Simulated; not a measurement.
# CaB5: a trial structure relaxed, part 2 of 2

The task: take a trial cell of CaB5 to zero force and stress.

DFT PBE, scalar-relativistic, plane waves, PAW. Earlier steps stand in the parts before.

## (4) Coarse relaxation, continued

The end of the coarse run is made exact in the group found at a tolerance of 0.06 Å and reduced to its primitive cell.

input.yaml reads:

```yaml
crystal:
  lattice:
    - [4.4703076784, 0.0, 0.0]
    - [-2.2351538392, 3.8714000122, 0.0]
    - [0.0, 0.0, 2.921192951]
  atoms:
    - { symbol: Ca, position: [0.0, 0.0, 0.5] }
    - { symbol: B, position: [0.0, 0.5, 0.0] }
    - { symbol: B, position: [0.5, 0.0, 0.0] }
    - { symbol: B, position: [0.5, 0.5, 0.0] }
    - { symbol: B, position: [0.6666666667, 0.3333333333, 0.5] }
    - { symbol: B, position: [0.3333333333, 0.6666666667, 0.5] }
basis:
  ecutwfc: 420
kpoints:
  mp_grid: { grid: [6, 6, 6] }
hamiltonian:
  xc: pbe
scf:
  occupations: { method: gaussian, width: 0.1 }
  lower_state_search: "off"
output:
  forces: true
  stress: true
  eigenvalues: true
relax:
  adjacent_minimum: "off"
  f_tol: 0.04
  max_steps: 70
  cell: { stress_tol: 0.4 }
```

On the command line:

```bash
$ dft run input.yaml --threads 1 --pin off --max-ram 2048MiB --backend cpu --events-out ev --progress --plain --runs-dir out
```

Standard output:

```text
Warning: RAYON_NUM_THREADS=1 ignored (pool sized by the plan → 1); use --threads N
[... 9 set-up lines as earlier in the session ...]
Crystal: 6 atoms, lattice volume = 50.555 Å³
Basis set: ecut = 420 eV, 987 PW (Γ), exchange–correlation on 60×60×40 points (8 copies of the dense FFT grid, shifted against one another)
Bands: 19, of which v1, the nominal top of the filled ones, is band 13 counted from 1 (12 counted from 0)
Symmetry: 24 space group operations
Space group: P6/mmm (ITA 191), of the structure as read, at distance tolerance 3.7e-5 Å
k-points: 28 of 216
[... 8 set-up lines as earlier in the session ...]
SCF iter   1: F=—  HF=-2592.331160 eV  |F-HF|=—  |Δ(HF+E_count)|=         —  Δρ=4.48e-3  dr2=8.48e-3  ethr=1.77e-3  ⟨swp⟩=6.9  Hψ=3217  notcnv=0
preconditioner: auto → none  [insulator: Δε(μ)=0.253 eV  Ē_g=13.634 eV  σ=0.100 eV  W_gap=0.92  n_scr=8 (ndim 8)  ℏωp=25.0 eV  f_vac=0.000  D(μ)=0.39/eV (n_scr^D=0)  ε∞_Penn≈4.4]
SCF iter   2: F=—  HF=-2592.330016 eV  |F-HF|=—  |Δ(HF+E_count)|=   1.14e-3  Δρ=2.14e-3  dr2=1.34e-3  ethr=3.39e-5  ⟨swp⟩=2.6  Hψ=1103  notcnv=0  defer=7
SCF iter   3: F=—  HF=-2592.330048 eV  |F-HF|=—  |Δ(HF+E_count)|=   3.27e-5  Δρ=9.16e-4  dr2=2.12e-4  ethr=5.34e-6  ⟨swp⟩=2.9  Hψ=801  notcnv=0  defer=7
SCF iter   4: F=—  HF=-2592.330099 eV  |F-HF|=—  |Δ(HF+E_count)|=   5.07e-5  Δρ=8.64e-5  dr2=1.97e-6  ethr=8.49e-7  ⟨swp⟩=2.6  Hψ=795  notcnv=0  defer=7
SCF iter   5: F=—  HF=-2592.330131 eV  |F-HF|=—  |Δ(HF+E_count)|=   3.23e-5  Δρ=1.08e-5  dr2=7.52e-8  ethr=7.87e-9  ⟨swp⟩=2.7  Hψ=835  notcnv=0  defer=7
SCF iter   6: F=-2592.330131 eV  HF=-2592.330131 eV  |F-HF|=1.11e-9  |Δ(HF+E_count)|=   7.92e-9  Δρ=2.94e-6  dr2=4.57e-9  ethr=3.01e-10  ⟨swp⟩=6.1  Hψ=2673  notcnv=0
SCF 1 converged in 6 iterations: F = -2592.330131 eV  dr2 = 4.57e-9
relax step   1: F+E_penalty+E_count = -2592.33013141 eV  Δ(F+E_penalty+E_count) = +0.000e0 eV  max|allowed force component| = 5.869e-17 eV/Å  Δτ_max = 0.0000 Å  P = +0.550 GPa  Ω = 50.555 Å³  (6 SCF iters, dr2 threshold 1.00e-7 eV, accepted)
Crystal: 6 atoms, lattice volume = 50.913 Å³
[... 2 set-up lines as earlier in the session ...]
iter 1 solved again at ethr=5.84e-6 eV; its pass at ethr=3.10e-3 eV (dr2=1.46e-3 eV) is discarded
SCF iter   1: F=—  HF=-2592.340988 eV  |F-HF|=—  |Δ(HF+E_count)|=         —  Δρ=1.49e-3  dr2=1.40e-3  ethr=5.84e-6  ⟨swp⟩=1.7  Hψ=3536  notcnv=0
preconditioner: auto → none  [insulator: Δε(μ)=0.121 eV  Ē_g=13.584 eV  σ=0.100 eV  W_gap=0.54  n_scr=8 (ndim 8)  ℏωp=25.0 eV  f_vac=0.000  D(μ)=0.81/eV (n_scr^D=6)  ε∞_Penn≈4.4]
SCF iter   2: F=—  HF=-2592.340627 eV  |F-HF|=—  |Δ(HF+E_count)|=   3.62e-4  Δρ=6.16e-4  dr2=1.47e-4  ethr=5.59e-6  ⟨swp⟩=2.5  Hψ=824  notcnv=0
SCF iter   3: F=—  HF=-2592.340640 eV  |F-HF|=—  |Δ(HF+E_count)|=   1.36e-5  Δρ=2.70e-4  dr2=2.13e-5  ethr=5.86e-7  ⟨swp⟩=2.5  Hψ=851  notcnv=0
iter 4 did not close the SCF: its close was put off for the readings that it lacked (scf_convergence_deferred on its scf_iter line)
SCF iter   4: F=-2592.340641 eV  HF=-2592.340641 eV  |F-HF|=6.68e-8  |Δ(HF+E_count)|=   4.60e-7  Δρ=3.98e-5  dr2=2.70e-7  ethr=8.52e-8  ⟨swp⟩=2.4  Hψ=880  notcnv=0
iter 5 did not close the SCF: its close was put off for the readings that it lacked (scf_convergence_deferred on its scf_iter line)
SCF iter   5: F=-2592.340641 eV  HF=-2592.340641 eV  |F-HF|=1.44e-9  |Δ(HF+E_count)|=   1.09e-7  Δρ=6.78e-6  dr2=1.18e-8  ethr=1.08e-9  ⟨swp⟩=2.8  Hψ=890  notcnv=0
SCF iter   6: F=-2592.340641 eV  HF=-2592.340641 eV  |F-HF|=1.00e-10  |Δ(HF+E_count)|=   2.14e-9  Δρ=8.64e-7  dr2=1.72e-10  ethr=4.73e-11  ⟨swp⟩=2.4  Hψ=1900  notcnv=0
SCF 2 converged in 6 iterations: F = -2592.340641 eV  dr2 = 1.72e-10
relax step   2: F+E_penalty+E_count = -2592.34064083 eV  Δ(F+E_penalty+E_count) = -1.051e-2 eV  max|allowed force component| = 3.893e-17 eV/Å  Δτ_max = 0.0000 Å  P = +0.127 GPa  Ω = 50.913 Å³  energy of the carried Pulay correction = -6.227e-4 eV  (6 SCF iters, dr2 threshold 6.00e-7 eV, accepted)
Crystal: 6 atoms, lattice volume = 50.860 Å³
iter 1 solved again at ethr=3.30e-7 eV; its pass at ethr=3.10e-3 eV (dr2=8.24e-5 eV) is discarded
SCF iter   1: F=—  HF=-2592.342494 eV  |F-HF|=—  |Δ(HF+E_count)|=         —  Δρ=3.98e-4  dr2=8.95e-5  ethr=3.30e-7  ⟨swp⟩=2.4  Hψ=3343  notcnv=0
preconditioner: auto → none  [metal: Δε(μ)=0.095 eV  Ē_g=13.591 eV  σ=0.100 eV  W_gap=0.46  n_scr=8 (ndim 8)  ℏωp=25.0 eV  f_vac=0.000  D(μ)=0.68/eV (n_scr^D=0)]
SCF iter   2: F=—  HF=-2592.342504 eV  |F-HF|=—  |Δ(HF+E_count)|=   1.03e-5  Δρ=1.76e-4  dr2=1.04e-5  ethr=3.30e-7  ⟨swp⟩=2.3  Hψ=820  notcnv=0
SCF iter   3: F=—  HF=-2592.342503 eV  |F-HF|=—  |Δ(HF+E_count)|=   1.05e-6  Δρ=7.78e-5  dr2=1.61e-6  ethr=4.15e-8  ⟨swp⟩=2.5  Hψ=856  notcnv=0
iter 4 did not close the SCF: its close was put off for the readings that it lacked (scf_convergence_deferred on its scf_iter line)
SCF iter   4: F=-2592.342503 eV  HF=-2592.342503 eV  |F-HF|=4.23e-9  |Δ(HF+E_count)|=   5.85e-8  Δρ=1.02e-5  dr2=1.75e-8  ethr=6.45e-9  ⟨swp⟩=2.4  Hψ=879  notcnv=0
iter 5 did not close the SCF: its close was put off for the readings that it lacked (scf_convergence_deferred on its scf_iter line)
SCF iter   5: F=-2592.342503 eV  HF=-2592.342503 eV  |F-HF|=2.30e-10  |Δ(HF+E_count)|=   5.78e-9  Δρ=1.04e-6  dr2=4.75e-10  ethr=7.00e-11  ⟨swp⟩=2.3  Hψ=864  notcnv=0
SCF iter   6: F=-2592.342503 eV  HF=-2592.342503 eV  |F-HF|=6.37e-12  |Δ(HF+E_count)|=  6.09e-11  Δρ=2.07e-7  dr2=1.16e-11  ethr=1.90e-12  ⟨swp⟩=1.3  Hψ=1607  notcnv=0
SCF 3 converged in 6 iterations: F = -2592.342503 eV  dr2 = 1.16e-11
relax step   3: F+E_penalty+E_count = -2592.34250296 eV  Δ(F+E_penalty+E_count) = -1.862e-3 eV  max|allowed force component| = 7.594e-17 eV/Å  Δτ_max = 0.0000 Å  P = +0.086 GPa  Ω = 50.860 Å³  energy of the carried Pulay correction = -5.156e-4 eV  (6 SCF iters, dr2 threshold 6.00e-7 eV, accepted)
Crystal: 6 atoms, lattice volume = 50.877 Å³
iter 1 solved again at ethr=3.61e-8 eV; its pass at ethr=3.10e-3 eV (dr2=9.03e-6 eV) is discarded
SCF iter   1: F=—  HF=-2592.342561 eV  |F-HF|=—  |Δ(HF+E_count)|=         —  Δρ=1.19e-4  dr2=9.60e-6  ethr=3.61e-8  ⟨swp⟩=2.3  Hψ=3205  notcnv=0
preconditioner: auto → none  [insulator: Δε(μ)=0.123 eV  Ē_g=13.591 eV  σ=0.100 eV  W_gap=0.56  n_scr=8 (ndim 8)  ℏωp=25.0 eV  f_vac=0.000  D(μ)=0.61/eV (n_scr^D=0)  ε∞_Penn≈4.4]
SCF iter   2: F=—  HF=-2592.342590 eV  |F-HF|=—  |Δ(HF+E_count)|=   2.86e-5  Δρ=4.56e-5  dr2=8.82e-7  ethr=3.61e-8  ⟨swp⟩=2.0  Hψ=763  notcnv=0
iter 3 did not close the SCF: its close was put off for the readings that it lacked (scf_convergence_deferred on its scf_iter line)
SCF iter   3: F=-2592.342590 eV  HF=-2592.342590 eV  |F-HF|=3.12e-8  |Δ(HF+E_count)|=   1.63e-7  Δρ=2.06e-5  dr2=1.36e-7  ethr=3.53e-9  ⟨swp⟩=2.4  Hψ=859  notcnv=0
iter 4 did not close the SCF: its close was put off for the readings that it lacked (scf_convergence_deferred on its scf_iter line)
SCF iter   4: F=-2592.342590 eV  HF=-2592.342590 eV  |F-HF|=5.48e-10  |Δ(HF+E_count)|=   8.63e-9  Δρ=3.20e-6  dr2=1.55e-9  ethr=5.44e-10  ⟨swp⟩=2.8  Hψ=890  notcnv=0
iter 5 did not close the SCF: its close was put off for the readings that it lacked (scf_convergence_deferred on its scf_iter line)
SCF iter   5: F=-2592.342590 eV  HF=-2592.342590 eV  |F-HF|=1.00e-11  |Δ(HF+E_count)|=  5.25e-10  Δρ=4.48e-7  dr2=5.50e-11  ethr=6.20e-12  ⟨swp⟩=2.3  Hψ=868  notcnv=0
SCF iter   6: F=-2592.342590 eV  HF=-2592.342590 eV  |F-HF|=0.00e0  |Δ(HF+E_count)|=  6.37e-12  Δρ=6.84e-8  dr2=1.20e-12  ethr=1.00e-12  ⟨swp⟩=1.0  Hψ=1222  notcnv=0
SCF 4 converged in 6 iterations: F = -2592.342590 eV  dr2 = 1.20e-12
relax step   4: F+E_penalty+E_count = -2592.34258981 eV  Δ(F+E_penalty+E_count) = -8.685e-5 eV  max|allowed force component| = 2.313e-17 eV/Å  Δτ_max = 0.0000 Å  P = -0.031 GPa  Ω = 50.877 Å³  energy of the carried Pulay correction = -5.279e-4 eV  (6 SCF iters, dr2 threshold 5.84e-7 eV, accepted)
Basis set: ecut = 420 eV, 987 PW (Γ), exchange–correlation on 64×64×40 points (8 copies of the dense FFT grid, shifted against one another)
[... 1 set-up line as earlier in the session ...]
iter 1 solved again at ethr=2.11e-7 eV; its pass at ethr=3.10e-3 eV (dr2=5.27e-5 eV) is discarded
SCF iter   1: F=—  HF=-2592.343077 eV  |F-HF|=—  |Δ(HF+E_count)|=         —  Δρ=4.34e-5  dr2=9.77e-8  ethr=2.11e-7  ⟨swp⟩=3.0  Hψ=4589  notcnv=0
preconditioner: auto → none  [insulator: Δε(μ)=0.123 eV  Ē_g=13.590 eV  σ=0.100 eV  W_gap=0.56  n_scr=8 (ndim 8)  ℏωp=25.0 eV  f_vac=0.000  D(μ)=0.60/eV (n_scr^D=0)  ε∞_Penn≈4.4]
SCF iter   2: F=—  HF=-2592.343069 eV  |F-HF|=—  |Δ(HF+E_count)|=   7.32e-6  Δρ=2.23e-5  dr2=2.62e-8  ethr=3.91e-10  ⟨swp⟩=2.0  Hψ=862  notcnv=0
iter 3 did not close the SCF: its close was put off for the readings that it lacked (scf_convergence_deferred on its scf_iter line)
SCF iter   3: F=-2592.343070 eV  HF=-2592.343070 eV  |F-HF|=2.81e-9  |Δ(HF+E_count)|=   1.88e-7  Δρ=1.62e-6  dr2=3.22e-9  ethr=1.05e-10  ⟨swp⟩=2.0  Hψ=769  notcnv=0
iter 4 did not close the SCF: its close was put off for the readings that it lacked (scf_convergence_deferred on its scf_iter line)
SCF iter   4: F=-2592.343070 eV  HF=-2592.343070 eV  |F-HF|=1.41e-11  |Δ(HF+E_count)|=  9.42e-10  Δρ=2.78e-7  dr2=1.17e-11  ethr=1.29e-11  ⟨swp⟩=2.1  Hψ=833  notcnv=0
iter 5 did not close the SCF: its close was put off for the readings that it lacked (scf_convergence_deferred on its scf_iter line)
SCF iter   5: F=-2592.343070 eV  HF=-2592.343070 eV  |F-HF|=1.36e-12  |Δ(HF+E_count)|=  1.14e-11  Δρ=8.09e-8  dr2=8.78e-13  ethr=1.00e-12  ⟨swp⟩=1.0  Hψ=532  notcnv=0
iter 6 did not close the SCF: its close was put off for the readings that it lacked (scf_convergence_deferred on its scf_iter line)
SCF iter   6: F=-2592.343070 eV  HF=-2592.343070 eV  |F-HF|=0.00e0  |Δ(HF+E_count)|=  1.82e-12  Δρ=7.08e-9  dr2=1.58e-14  ethr=1.00e-12  ⟨swp⟩=1.0  Hψ=532  notcnv=0
SCF iter   7: F=-2592.343070 eV  HF=-2592.343070 eV  |F-HF|=4.55e-13  |Δ(HF+E_count)|=    0.00e0  Δρ=2.01e-9  dr2=8.90e-16  ethr=1.00e-12  ⟨swp⟩=1.5  Hψ=1326  notcnv=0
SCF 5 converged in 7 iterations: F = -2592.343070 eV  dr2 = 8.90e-16
relax step   5: F+E_penalty+E_count = -2592.34306965 eV  Δ(F+E_penalty+E_count) = -4.798e-4 eV  max|allowed force component| = 2.313e-17 eV/Å  Δτ_max = 0.0000 Å  P = -0.019 GPa  Ω = 50.877 Å³  stress off target by 5.41e-2 GPa  SCF on the basis re-selected at this cell (its energy is not comparable with the rows above)  (7 SCF iters)
basis re-selected at this cell: Δ(F+E_penalty+E_count) = -4.798e-4 eV, ΔP = +0.012 GPa vs the last step (what re-selecting the basis moved, of the pressure what is left beyond the Pulay correction that the steps carried, after the strain that the cell walked since its last selection, with what the two solves' SCF thresholds leave and, on support functions, any second-order correction that the steps lacked; it is no measure of the basis error at this ecutwfc). The dense FFT grid was sized anew with the basis: this SCF ran on 32×32×20 points, the steps before it on 30×30×20, so part of this shift can come from that change (see relax.cell in the input reference). This SCF's stress stands 5.41e-2 GPa from its target on what of the cell is left free (relax.cell.stress_tol is 4.00e-1 GPa) and its largest allowed force component is 2.31e-17 eV/Å (relax.f_tol is 4.00e-2 eV/Å): within both
SCF converged after 7 iterations
Free energy (F): -2592.343070 eV
Harris-Foulkes:  -2592.343070 eV  (|F-HF|=4.55e-13)
Internal energy: -2592.340051 eV  (E = F + TS)
E sigma→0 (E₀):  -2592.341560 eV
Entropy (-TS):   -0.003019 eV (-0.503 meV/atom)
Fermi energy:    12.198460 eV
--- Per-component energies (eV) ---
  E_band       = -5.263389
  E_kinetic    = 517.693587
  E_local      = -613.266361  (includes V_loc(G=0)·N_el)
  E_nonlocal   = 122.798276
  E_hartree    = 204.105813
  E_xc         = -298.558068
  E_vxc        = -363.215423  (∫ρ·V_xc dr)
  E_paw        = -1250.828490  (= ΣΔE_a)
  E_vpaw       = -77.485077  (= ΣTr[D̂ρ^β])
  E_aug_tail   = -0.000017  (compensation charges beyond the density's cutoff)
  E_ewald      = -1274.284792
  E_smearing   = -0.003019  (= −TS)
  E_closure    = 0.000000  (closes the sum)
  Σ components = -2592.343070   (vs F -2592.343070, Δ=0.00e0)
--- Forces (eV/Å), atoms counted from 1 ---
  atom   1  Ca    -0.00000000     0.00000000     0.00000000
  atom   2  B     -0.00000000    -0.00000000    -0.00000000
  atom   3  B     -0.00000000     0.00000000    -0.00000000
  atom   4  B      0.00000000    -0.00000000     0.00000000
  atom   5  B      0.00000000    -0.00000000     0.00000000
  atom   6  B     -0.00000000     0.00000000    -0.00000000
  max |Σ_I F_I| component: 3.47e-18 eV/Å
--- Stress (GPa, compression-positive) ---
       -0.001532      -0.000000      -0.000000
       -0.000000      -0.001532      -0.000000
       -0.000000      -0.000000      -0.054135
  P = ⅓ Tr σ = -0.0191 GPa (-0.191 kbar)
--- Band table (eV; the first three rows and the last of 28) ---
  k-point 0: bands = ["-27.6544", "-8.9175", "-8.9175", "-8.2916", "-2.6280", "2.6521", "4.4071", "4.4071", "8.0308", "8.0308", "8.5712", "12.0636", "14.8430", "15.9492", "15.9492", "17.6452", "17.6452", "17.7197", "17.9877"]
  k-point 1: bands = ["-27.6110", "-8.8619", "-8.8619", "-8.6340", "-2.1995", "2.9399", "4.7402", "4.7402", "6.5426", "8.1481", "8.1481", "12.8857", "13.6580", "14.0212", "14.0212", "15.8401", "15.8401", "19.2275", "19.2275"]
  k-point 2: bands = ["-27.5225", "-9.2632", "-8.7482", "-8.7482", "-0.9884", "3.5461", "3.6789", "5.6457", "5.6457", "8.3659", "8.3659", "10.2829", "11.2976", "11.2976", "14.4875", "14.4875", "16.3713", "19.3877", "19.3877"]
  k-point 27: bands = ["-27.4737", "-9.5221", "-8.7716", "-8.7716", "1.7669", "1.7669", "3.3806", "3.3806", "6.1345", "7.3169", "10.2166", "10.2166", "12.4702", "12.4702", "15.2088", "16.3277", "17.6225", "17.6426", "17.7554"]
--- Relaxed structure (4 steps of the walk, 4 accepted, 1 SCFs on fresh bases) ---
  F+E_penalty+E_count = -2592.34306965 eV   max|allowed force component| = 2.313e-17 eV/Å   (the final SCF, on the basis selected at the relaxed cell)
  cell:  # Å, volume = 50.8766 Å³
    - [4.504044122927639, -5.8888900831169484e-33, 9.229066749817706e-20]
    - [-2.2520220614638196, 3.9006166302213363, -4.614533374908914e-20]
    - [6.030879007330322e-20, -4.5645722134187505e-34, 2.8958880602965045]
  atoms:
    - { symbol: Ca, position: [-1.1435209044799213e-34, -3.69652565034091e-35, 0.5] }
    - { symbol: B, position: [2.7755575615628914e-17, 0.5, 0.0] }
    - { symbol: B, position: [0.49999999999999994, -2.0900916060338768e-35, 0.0] }
    - { symbol: B, position: [0.5, 0.5, 1.504632769052528e-36] }
    - { symbol: B, position: [0.6666666666666667, 0.33333333333333337, 0.5] }
    - { symbol: B, position: [0.33333333333333337, 0.6666666666666669, 0.5] }
```

It took 8.6 s on 1 thread of Arm Neoverse V2, shared host; peak memory 0.32 GiB.

Step by step:

| step | E - E(step 1) (eV/cell) | largest force component (eV/Å) | pressure (GPa) | volume (Å³) |
| --- | --- | --- | --- | --- |
| 1 | 0.0000 | 0.0000 | 0.55 | 50.56 |
| 2 | -0.0105 | 0.0000 | 0.13 | 50.91 |
| 3 | -0.0124 | 0.0000 | 0.09 | 50.86 |
| 4 | -0.0125 | 0.0000 | -0.03 | 50.88 |
| 5 | -0.0129 | 0.0000 | -0.02 | 50.88 |

Step 1 is the start. Step 5 repeats the geometry before it on a plane-wave basis chosen anew for that cell, so its energy need not be comparable with the rows above.

|  | before | after | change |
| --- | --- | --- | --- |
| a (Å) | 4.470 | 4.504 | +0.8 % |
| b (Å) | 4.470 | 4.504 | +0.8 % |
| c (Å) | 2.921 | 2.896 | -0.9 % |
| volume (Å³/atom) | 8.43 | 8.48 | +0.6 % |
| shortest distance (Å) | 1.949 | 1.946 | -0.2 % |
| space group (0.01 Å) | P6/mmm | P6/mmm | same |

Forces and stress were held to the start's 24 operations: a distortion of lower symmetry was not tested.

## (5) Final relaxation

The end of the coarse run is made exact in the group found at a tolerance of 0.06 Å and reduced to its primitive cell.

input.yaml reads:

```yaml
crystal:
  lattice:
    - [4.5040441229, 0.0, 0.0]
    - [-2.2520220615, 3.9006166302, 0.0]
    - [0.0, 0.0, 2.8958880603]
  atoms:
    - { symbol: Ca, position: [0.0, 0.0, 0.5] }
    - { symbol: B, position: [0.0, 0.5, 0.0] }
    - { symbol: B, position: [0.5, 0.0, 0.0] }
    - { symbol: B, position: [0.5, 0.5, 0.0] }
    - { symbol: B, position: [0.6666666667, 0.3333333333, 0.5] }
    - { symbol: B, position: [0.3333333333, 0.6666666667, 0.5] }
basis:
  ecutwfc: 420
kpoints:
  mp_grid: { grid: [9, 9, 14] }
hamiltonian:
  xc: pbe
scf:
  occupations: { method: gaussian, width: 0.1 }
output:
  forces: true
  stress: true
  eigenvalues: true
  write_density: true
  write_potential: true
  elf: true
  volumetric_format: npy
relax:
  adjacent_minimum: "off"
  f_tol: 0.01
  max_steps: 80
  cell: { stress_tol: 0.05 }
```

On the command line:

```bash
$ dft run input.yaml --threads 1 --pin off --max-ram 2048MiB --backend cpu --events-out ev --progress --plain --runs-dir out
```

Standard output (excerpt; [...] marks lines left out):

```text
Warning: RAYON_NUM_THREADS=1 ignored (pool sized by the plan → 1); use --threads N
[...]
[... 4 set-up lines as earlier in the session ...]
[...]
Crystal: 6 atoms, lattice volume = 50.877 Å³
Basis set: ecut = 420 eV, 987 PW (Γ), exchange–correlation on 64×64×40 points (8 copies of the dense FFT grid, shifted against one another)
Bands: 19, of which v1, the nominal top of the filled ones, is band 13 counted from 1 (12 counted from 0)
[... 2 set-up lines as earlier in the session ...]
k-points: 96 of 1134
[...]
SCF iter   1: F=—  HF=-2592.317560 eV  |F-HF|=—  |Δ(HF+E_count)|=         —  Δρ=4.57e-3  dr2=1.15e-2  ethr=1.77e-3  ⟨swp⟩=7.3  Hψ=11278  notcnv=0
[...]
--- Relaxed structure (3 steps of the walk, 3 accepted, 1 SCFs on fresh bases) ---
  F+E_penalty+E_count = -2592.31614417 eV   max|allowed force component| = 1.850e-17 eV/Å   (the final SCF, on the basis selected at the relaxed cell)
  cell:  # Å, volume = 51.0578 Å³
    - [4.509119062577944, 2.8899910464972993e-11, 1.95084448861695e-34]
    - [-2.2545595313140003, 3.9050116568667237, 2.403539527587665e-34]
    - [1.1288709428846584e-34, 2.508602095299241e-34, 2.899669229982768]
  atoms:
    - { symbol: Ca, position: [3.894708871578321e-35, 3.546686002455519e-36, 0.49999999999999994] }
    - { symbol: B, position: [-2.7119197667658987e-69, 0.5, 6.00296988545128e-36] }
    - { symbol: B, position: [0.5, 8.077935669463161e-28, -1.3172617007604315e-35] }
    - { symbol: B, position: [0.5000000000000001, 0.5, 5.8947249693177406e-36] }
    - { symbol: B, position: [0.6666666666666667, 0.33333333333333326, 0.49999999999999994] }
    - { symbol: B, position: [0.3333333333333334, 0.6666666666666667, 0.49999999999999994] }
```

Run time: 23 s. Hardware: 1 thread of Arm Neoverse V2, shared host; peak memory 0.37 GiB.

Relaxation path:

```csv
step,E - E(step 1) (eV/cell),largest force component (eV/Å),pressure (GPa),volume (Å³)
1,0.0000,0.0000,0.62,50.88
2,-0.0002,0.0000,0.20,51.00
3,-0.0001,0.0000,0.00,51.06
4,-0.0003,0.0000,0.01,51.06
```

Step 1 is the start. Step 4 repeats the geometry before it on a plane-wave basis chosen anew for that cell, so its energy need not be comparable with the rows above.

|  | before | after | change |
| --- | --- | --- | --- |
| a (Å) | 4.504 | 4.509 | +0.1 % |
| b (Å) | 4.504 | 4.509 | +0.1 % |
| c (Å) | 2.896 | 2.900 | +0.1 % |
| volume (Å³/atom) | 8.48 | 8.51 | +0.4 % |
| shortest distance (Å) | 1.946 | 1.948 | +0.1 % |
| space group (0.01 Å) | P6/mmm | P6/mmm | same |

The run keeps the 24 symmetry operations of the start, so it could not have lowered the symmetry.

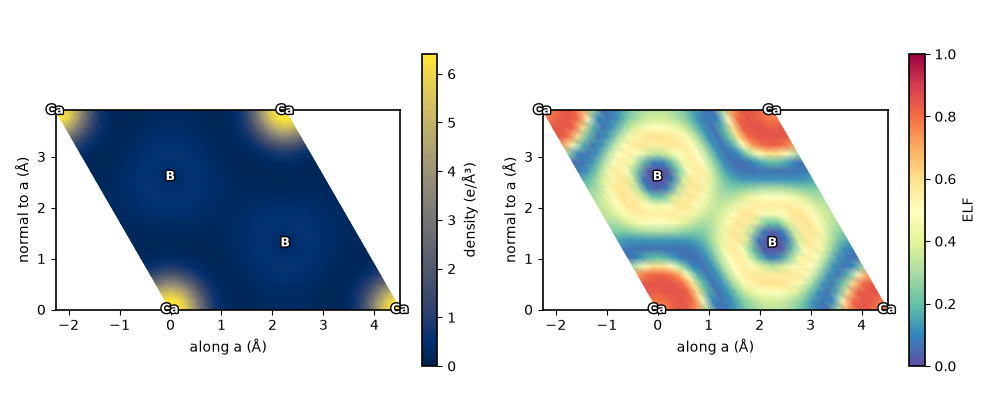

Density (left) and ELF (right) in a lattice plane of the grid's cell (edges 4.51 and 4.51 Å, at 0.500 of the third edge), which holds Ca and B. Only atoms in the plane are labelled. Both are smooth fields of the valence electrons: close to the nuclei they are not physical.

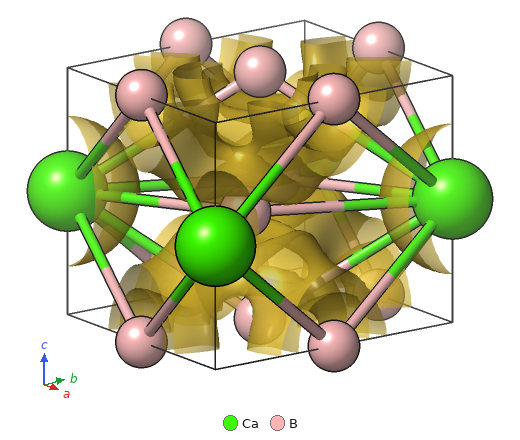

Surface of ELF = 0.62, drawn in one cell.

Maxima of ELF outside the ion cores: 0.77 on the B–B line, 0.9 Å from B; 0.68 beside B, off the lines to its neighbours, 0.8 Å from B.

## (6) Summary of results

The summary covers parts 1 to 2. Changes of volume or cell count from the first structure of part 1.

| quantity | value |
| --- | --- |
| symmetry at the end (tolerance 0.05 Å) | space group P6/mmm (No. 191) |
| conventional cell | a = 4.509 Å, b = 4.509 Å, c = 2.900 Å, α = 90.00°, β = 90.00°, γ = 120.00° |
| volume | 8.51 Å³/atom |
| energy over the elements | +0.69 eV/atom |
| gap on the mesh | none (metal) |

**Reading.** The symmetry goes from space group P-62m (No. 189) to space group P6/mmm (No. 191), and the volume per atom shrinks by 38.9 % from the first guess. The formation energy is positive, so the separate elements lie lower. No finished test with a distortion of lower symmetry is shown, so the end may be a saddle point.
